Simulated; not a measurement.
# LuVO4 (I4_1/amd): the host for defect calculations, part 2 of 3

Before any defect goes in: LuVO4 (I4_1/amd) at rest, and how it screens a charge.

Plane-wave PAW DFT, r2SCAN; relaxation of the host's cell and atoms; PAW set soft_1 (the session's first sound run).

So far: The starting structure; Host cell relaxation.

### 3. Dielectric tensors of the host

The response to a uniform electric field gives the electronic dielectric tensor.

This step: plane-wave PAW DFPT, PBEsol; dielectric tensors, Born charges and zone-centre modes of the host; PAW set soft_1.

File eps/input.yaml:

```yaml
crystal:
  lattice:
    - [-3.5075728836, 3.5075728836, 3.1073806866]
    - [3.5075728836, -3.5075728836, 3.1073806866]
    - [3.5075728836, 3.5075728836, -3.1073806866]
  atoms:
    - { symbol: Lu, position: [0.75, 0.25, 0.5] }
    - { symbol: Lu, position: [0.0, 0.0, 0.0] }
    - { symbol: V, position: [0.5, 0.5, 0.0] }
    - { symbol: V, position: [0.25, 0.75, 0.5] }
    - { symbol: O, position: [0.0746672597, 0.7615447597, 0.6868775] }
    - { symbol: O, position: [0.1377897596, 0.3246672597, 0.8131225] }
    - { symbol: O, position: [0.5115447597, 0.3246672597, 0.1868775] }
    - { symbol: O, position: [0.0746672597, 0.3877897596, 0.3131225] }
    - { symbol: O, position: [0.6122102404, 0.9253327403, 0.6868775] }
    - { symbol: O, position: [0.6753327403, 0.4884552403, 0.8131225] }
    - { symbol: O, position: [0.6753327403, 0.8622102404, 0.1868775] }
    - { symbol: O, position: [0.2384552403, 0.9253327403, 0.3131225] }
basis:
  ecutwfc: 420
hamiltonian:
  xc: pbesol
  pseudopotentials: { kind: paw, paw: { folder: soft_1 }, xc_functional: pbe }
kpoints:
  mp_grid: { grid: [5, 5, 5] }
scf:
  occupations: { method: fixed }
  max_iter: 100
phonons:
  method: dfpt
  dielectric: true
  rigid_motions: translations
```

Command:

```console
dft run input.yaml --threads 8 --pin off --max-ram 15073MiB --backend cpu --events-out ev --progress --plain --runs-dir out
```

Numbers of over 12 decimals in the logs are rounded to 6 here.

Output:

```text
[...]
Crystal: 12 atoms, lattice volume = 152.921 Å³
Basis set: ecut = 420 eV, 3031 PW (Γ), exchange–correlation on 80×80×80 points (8 copies of the dense FFT grid, shifted against one another)
Bands: 75, of which v1, the nominal top of the filled ones, is band 62 counted from 1 (61 counted from 0)
Symmetry: 16 space group operations
k-points: 63 of 125 (irreducible under 1 space group operation, time reversal used)
[...]
SCF iter   1: F=—  HF=-39503.338704 eV  |F-HF|=—  |Δ(HF+E_count)|=         —  Δρ=9.51e-2  dr2=1.70e1  ethr=3.10e-3  ⟨swp⟩=5.0  Hψ=16785  notcnv=0  defer=588
[...]
SCF iter  16: F=-39497.559255 eV  HF=-39497.559255 eV  |F-HF|=1.46e-11  |Δ(HF+E_count)|=  6.55e-11  Δρ=8.88e-8  dr2=1.60e-11  ethr=1.00e-12  ⟨swp⟩=8.3  Hψ=30376  notcnv=0
SCF 1 converged in 16 iterations: F = -39497.559255 eV  dr2 = 1.60e-11
[...]
NSCF: frozen V_eff on 9 k-points
DFPT response loops at Γ: preconditioner auto → Resta (q_TF=auto, 2.635 Å⁻¹)  ε∞=4.5 (no band partly filled); β = 1.00, the filter's whole step (`scf.mixing.beta` (0.50) is not read by the response loops at its default; [...]
── the response to a field inside a basis, on 6×6×6 k-points: an SCF that follows is theirs, and a resumed run solves both again ──
Bands: 63, of which v1, the nominal top of the filled ones, is band 62 counted from 1 (61 counted from 0)
k-points: 28 of 216
[...]
Eigensolver: Dense (28 Hₖ)
SCF iter   1: F=—  HF=-39497.236959 eV  |F-HF|=—  |Δ(HF+E_count)|=         —  Δρ=4.28e-4  dr2=9.96e-5  ethr=1.00e-1
[...]
SCF iter   7: F=-39497.236959 eV  HF=-39497.236959 eV  |F-HF|=8.08e-10  |Δ(HF+E_count)|=   1.04e-8  Δρ=2.11e-6  dr2=1.10e-8  ethr=1.67e-10
SCF 1 converged in 7 iterations: F = -39497.236959 eV  dr2 = 1.10e-8
[...]
SCF converged after 16 iterations
Free energy (F): -39497.559255 eV
[...]
Internal energy: -39497.559255 eV  (E = F + TS)
E sigma→0 (E₀):  -39497.559255 eV
Fermi energy:    7.789729 eV
[...]
--- Band table (eV; the first three rows and the last of 63) ---
[...]
[... further k-points left out ...]
--- Phonons (Γ-DFPT): 7 representative perturbations + reference, on 63 of 125 k-points (Σ response iterations 34) ---
  k mesh reduced under 1 symmetry operation, with k and −k counted as one. Each operation leaves every solved perturbation unchanged. A smaller set is not considered because the run solves the response to a homogeneous field
  ASR residual: 6.476e-5 → 0.000e0 eV/Å²; symmetrization residual: 2.524e-5 eV/Å²
  ASR residual per site (eV/Å²): 4.72e-5 4.72e-5 6.48e-5 6.48e-5 2.68e-5 2.68e-5 2.68e-5 2.68e-5 2.68e-5 2.68e-5 2.68e-5 2.68e-5
  Γ frequencies (cm⁻¹): 0.00 0.00 0.00 93.71 102.20 102.20 109.81 153.31 153.31 174.37 174.37 178.13 179.06 225.36 225.36 238.18 238.18 255.42 260.12 302.18 302.18 343.07 363.61 376.97 376.97 433.84 436.76 473.87 789.49 789.49 818.30 828.67 844.10 844.10 [...]
  ε∞ (high-frequency dielectric tensor):
        4.180823     0.000000     0.000000
        0.000000     4.180823     0.000000
        0.000000     0.000000     5.015782
  ε⁰ (static dielectric tensor: ions relaxed, cell fixed):
       10.083023    -0.000000     0.000000
       -0.000000    10.083023    -0.000000
        0.000000    -0.000000    17.574075
  ε⁰ − ε∞ (ionic part):
        5.902200    -0.000000     0.000000
       -0.000000     5.902200    -0.000000
        0.000000    -0.000000    12.558293
  softest optical mode at Γ: 93.71 cm⁻¹; the repairs (sum rule, projections) moved no ω² at Γ by more than (3.99 cm⁻¹)²
  Born effective charges Z* (e; rows j = field, columns β = displacement):
    site 0:
         4.16846    0.00000   -0.00000
         0.00000    4.16846   -0.00000
         0.00000    0.00000    4.70264
    site 1:
         4.16846    0.00000    0.00000
         0.00000    4.16846   -0.00000
         0.00000    0.00000    4.70264
    site 2:
         3.36342    0.00000   -0.00000
        -0.00000    3.36342   -0.00000
         0.00000    0.00000    4.73088
    site 3:
         3.36342    0.00000    0.00000
         0.00000    3.36342   -0.00000
        -0.00000    0.00000    4.73088
    site 4:
        -2.99695   -0.00000    1.21114
         0.00000   -0.76899   -0.00000
         1.15116    0.00000   -2.35838
    site 5:
        -0.76899    0.00000   -0.00000
        -0.00000   -2.99695   -1.21114
        -0.00000   -1.15116   -2.35838
    site 6:
        -0.76899   -0.00000    0.00000
         0.00000   -2.99695    1.21114
         0.00000    1.15116   -2.35838
    site 7:
        -2.99695   -0.00000   -1.21114
         0.00000   -0.76899   -0.00000
        -1.15116    0.00000   -2.35838
    site 8:
        -0.76899    0.00000    0.00000
        -0.00000   -2.99695   -1.21114
         0.00000   -1.15116   -2.35838
    site 9:
        -2.99695    0.00000    1.21114
         0.00000   -0.76899   -0.00000
         1.15116    0.00000   -2.35838
    site 10:
        -2.99695   -0.00000   -1.21114
[...]
site 11:
[...]
Z* charge neutrality: 5.471e-3 e pre-enforcement
  solved inside a basis spanned on kpoints, on 6×6×6 k-points, taken by the longest dipole's decay: ε∞ is read to err by 1.8e-2, Z* by 1.4e-1 e (field_mesh: kpoints solves on kpoints); Z* is corrected for what the basis lacks
  optical modes at Γ without the LO–TO term, one row a degenerate level:
      ω (cm⁻¹)  modes    IR ((D/Å)²/amu)
[...]
optical modes at Γ + LO–TO along q̂ = [1.0000, 0.0000, 0.0000]:
      ω (cm⁻¹)  modes    IR ((D/Å)²/amu)
[...]
optical modes at Γ + LO–TO along q̂ = [0.0000, 1.0000, 0.0000]:
      ω (cm⁻¹)  modes    IR ((D/Å)²/amu)
[...]
optical modes at Γ + LO–TO along q̂ = [0.0000, 0.0000, 1.0000]:
      ω (cm⁻¹)  modes    IR ((D/Å)²/amu)
[...]
343.07      1             0.0000
        363.61      1             0.0000
        376.97      2             0.0000
        436.76      1             0.0000
        440.79      1             2.0657
        473.87      1             0.0000
        789.49      2           134.8398
        828.67      1             0.0000
        844.10      2             0.0000
        886.08      1             0.0000
        903.89      1             0.0000
        953.38      1            91.8393
```

Elapsed: 3.9 min, on 8 threads of Arm Neoverse V1, shared host; peak memory 3.5 GiB.

Electronic dielectric tensor:

```
4.18 0.00 0.00
0.00 4.18 0.00
0.00 0.00 5.02
```

Static dielectric tensor:

```
10.08  0.00  0.00
 0.00 10.08  0.00
 0.00  0.00 17.57
```

The principal values of the electronic dielectric tensor are 4.18, 4.18 and 5.02. The principal values of the static dielectric tensor are 10.08, 10.08 and 17.57.

### 4. Primitive cell on a dense mesh

A dense mesh gives the host's converged energy, against which the supercell's sampling is tested.

This step: plane-wave PAW DFT, r2SCAN; single point of the host's primitive cell on a dense mesh; PAW set soft_1.

dense/input.yaml, as its differences from eps/input.yaml of step 3:

```diff
@@ -19,14 +19,11 @@
 basis:
-  ecutwfc: 420
+  ecutwfc: 500
+  xc_grid: 2
 hamiltonian:
-  xc: pbesol
-  pseudopotentials: { kind: paw, paw: { folder: soft_1 }, xc_functional: pbe }
+  xc: r2scan
+  pseudopotentials: { kind: paw, paw: { folder: soft_1 } }
 kpoints:
-  mp_grid: { grid: [5, 5, 5] }
+  mp_grid: { grid: [6, 6, 6] }
 scf:
-  occupations: { method: fixed }
-  max_iter: 100
-phonons:
-  method: dfpt
-  dielectric: true
-  rigid_motions: translations
+  occupations: { method: fermi_dirac, width: 0.01 }
+  max_iter: 80
```

Output:

```text
[...]
Crystal: 12 atoms, lattice volume = 152.921 Å³
Basis set: ecut = 500 eV, 3887 PW (Γ), exchange–correlation on 90×90×90 points (8 copies of the dense FFT grid, shifted against one another)
Bands: 74, of which v1, the nominal top of the filled ones, is band 62 counted from 1 (61 counted from 0)
Symmetry: 16 space group operations
[...]
k-points: 30 of 216
[...]
SCF iter   1: F=—  HF=-39894.709118 eV  |F-HF|=—  |Δ(HF+E_count)|=         —  Δρ=1.01e-1  dr2=1.93e1  dr2_τ=1.31e0  ethr=3.10e-3  ⟨swp⟩=5.0  Hψ=8449  notcnv=0  defer=1
[...]
SCF iter   3: F=—  HF=-39890.073030 eV  |F-HF|=—  |Δ(HF+E_count)|=   9.49e-1  Δρ=3.90e-2  dr2=3.31e0  dr2_τ=1.08e-1  ethr=3.10e-3  ⟨swp⟩=3.3  Hψ=3815  notcnv=0  defer=172
automatic band count: iteration 3 solves 72 bands in place of 74: the levels show a gap, and the empty bands left out lie too high to hold charge; the band table lists the bands solved (type scf.n_extra_bands for more)
SCF iter   4: F=—  HF=-39889.516214 eV  |F-HF|=—  |Δ(HF+E_count)|=   5.57e-1  Δρ=1.35e-2  dr2=3.21e-1  dr2_τ=2.83e-2  ethr=2.67e-3  ⟨swp⟩=3.0  Hψ=4042  notcnv=0  defer=172
[...]
SCF iter  11: F=-39889.553387 eV  HF=-39889.553387 eV  |F-HF|=1.24e-7  |Δ(HF+E_count)|=   1.90e-7  Δρ=6.94e-6  dr2=9.23e-8  dr2_τ=4.36e-9  ethr=1.23e-10  ⟨swp⟩=4.0  Hψ=7716  notcnv=0
SCF 1 converged in 11 iterations: F = -39889.553387 eV  dr2 = 9.23e-8
[...]
SCF converged after 11 iterations
Free energy (F): -39889.553387 eV
[...]
Internal energy: -39889.553387 eV  (E = F + TS)
E sigma→0 (E₀):  -39889.553387 eV
Fermi energy:    9.167574 eV
[...]
```

Wall time 6.5 s (8 threads); peak memory 1.2 GiB; 50 s of CPU time.

### 5. Self-consistent run

This step: plane-wave PAW DFT, r2SCAN; single point of the defect-free supercell, a test of its k-points; PAW set soft_1.

System of this step: LuVO4 (I4_1/amd). The structure is tetragonal, space group I4_1/amd (No. 141). Conventional cell: a = 7.015 Å, b = 7.015 Å, c = 6.215 Å, α = 90.00°, β = 90.00°, γ = 90.00°. Lu has 8 O at 2.25 to 2.41 Å nearest. Nearest to V lie 4 O at 1.70 Å. O has 1 V at 1.70 Å and 2 Lu at 2.25 to 2.41 Å nearest. Farther neighbours and most contacts between anions are not listed.

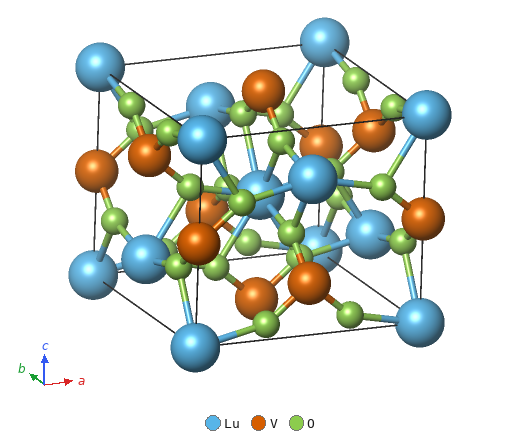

The cell of this step (lutetium blue, vanadium orange, oxygen green). Some periodic images of atoms are drawn too.

File pristine.sampling/input.yaml:

```yaml
crystal:
  lattice:
    - [7.0151457672, 0.0, 0.0]
    - [0.0, 7.0151457672, 0.0]
    - [0.0, 0.0, 6.2147613731]
  atoms:
    - { symbol: Lu, position: [0.0, 0.5, 0.25] }
    - { symbol: Lu, position: [0.5, 0.0, 0.75] }
    - { symbol: Lu, position: [0.0, 0.0, 0.0] }
    - { symbol: Lu, position: [0.5, 0.5, 0.5] }
    - { symbol: V, position: [0.0, 0.0, 0.5] }
    - { symbol: V, position: [0.5, 0.5, 0.0] }
    - { symbol: V, position: [0.0, 0.5, 0.75] }
    - { symbol: V, position: [0.5, 0.0, 0.25] }
    - { symbol: O, position: [0.1868775, 0.5, 0.5746672597] }
    - { symbol: O, position: [0.6868775, 0.0, 0.0746672597] }
    - { symbol: O, position: [0.0, 0.8131225, 0.3246672597] }
    - { symbol: O, position: [0.5, 0.3131225, 0.8246672597] }
    - { symbol: O, position: [0.0, 0.1868775, 0.3246672597] }
    - { symbol: O, position: [0.5, 0.6868775, 0.8246672597] }
    - { symbol: O, position: [0.3131225, 0.0, 0.0746672597] }
    - { symbol: O, position: [0.8131225, 0.5, 0.5746672597] }
    - { symbol: O, position: [0.0, 0.6868775, 0.9253327403] }
    - { symbol: O, position: [0.5, 0.1868775, 0.4253327403] }
    - { symbol: O, position: [0.3131225, 0.5, 0.1753327403] }
    - { symbol: O, position: [0.8131225, 0.0, 0.6753327403] }
    - { symbol: O, position: [0.1868775, 0.0, 0.6753327403] }
    - { symbol: O, position: [0.6868775, 0.5, 0.1753327403] }
    - { symbol: O, position: [0.0, 0.3131225, 0.9253327403] }
    - { symbol: O, position: [0.5, 0.8131225, 0.4253327403] }
basis:
  ecutwfc: 500
  xc_grid: 2
hamiltonian:
  xc: r2scan
  pseudopotentials: { kind: paw, paw: { folder: soft_1 } }
kpoints:
  mp_grid: { grid: [1, 1, 1], shift: [0.25, 0.25, 0.25] }
scf:
  occupations: { method: fermi_dirac, width: 0.01 }
  max_iter: 80
```

Output:

```text
[...]
Crystal: 24 atoms, lattice volume = 305.843 Å³
Basis set: ecut = 500 eV, 7771 PW (Γ), exchange–correlation on 108×108×96 points (8 copies of the dense FFT grid, shifted against one another)
Bands: 148, of which v1, the nominal top of the filled ones, is band 124 counted from 1 (123 counted from 0)
Symmetry: 8 space group operations
k-points: 1
[...]
SCF iter   1: F=—  HF=-79789.420359 eV  |F-HF|=—  |Δ(HF+E_count)|=         —  Δρ=1.01e-1  dr2=3.85e1  dr2_τ=2.62e0  ethr=3.10e-3  ⟨swp⟩=5.0  Hψ=557  notcnv=0  defer=2
[...]
SCF iter  13: F=-79779.111563 eV  HF=-79779.111563 eV  |F-HF|=1.10e-8  |Δ(HF+E_count)|=   9.51e-8  Δρ=3.63e-6  dr2=3.46e-8  dr2_τ=2.37e-9  ethr=1.23e-10  ⟨swp⟩=3.0  Hψ=414  notcnv=0
SCF 1 converged in 13 iterations: F = -79779.111563 eV  dr2 = 3.46e-8
[...]
SCF converged after 13 iterations
Free energy (F): -79779.111563 eV
[...]
Internal energy: -79779.111563 eV  (E = F + TS)
E sigma→0 (E₀):  -79779.111563 eV
Fermi energy:    9.325351 eV
[...]
```

The job ended after 2.4 s (8 threads; peak memory 0.76 GiB).

Numbers from this step:

* energy over dense mesh: -2.00e-4 eV/atom

[end of part 2 of 3]

[Logs are printed without paths, hosts, clocks, repeated set-up lines and the standing remarks that a program may print on its own settings, such as how far it seeks lower states.]

[Hosts, paths, dates, database ids (printed as entryN), source tags and the programs' standing remarks are cut or masked in the printed files.]

[Runs of the host that timed out are not shown.]

[For some hosts the program warned that the k-mesh of the response run may be too coarse for force constants and the static dielectric constant; such warnings are not always shown.]
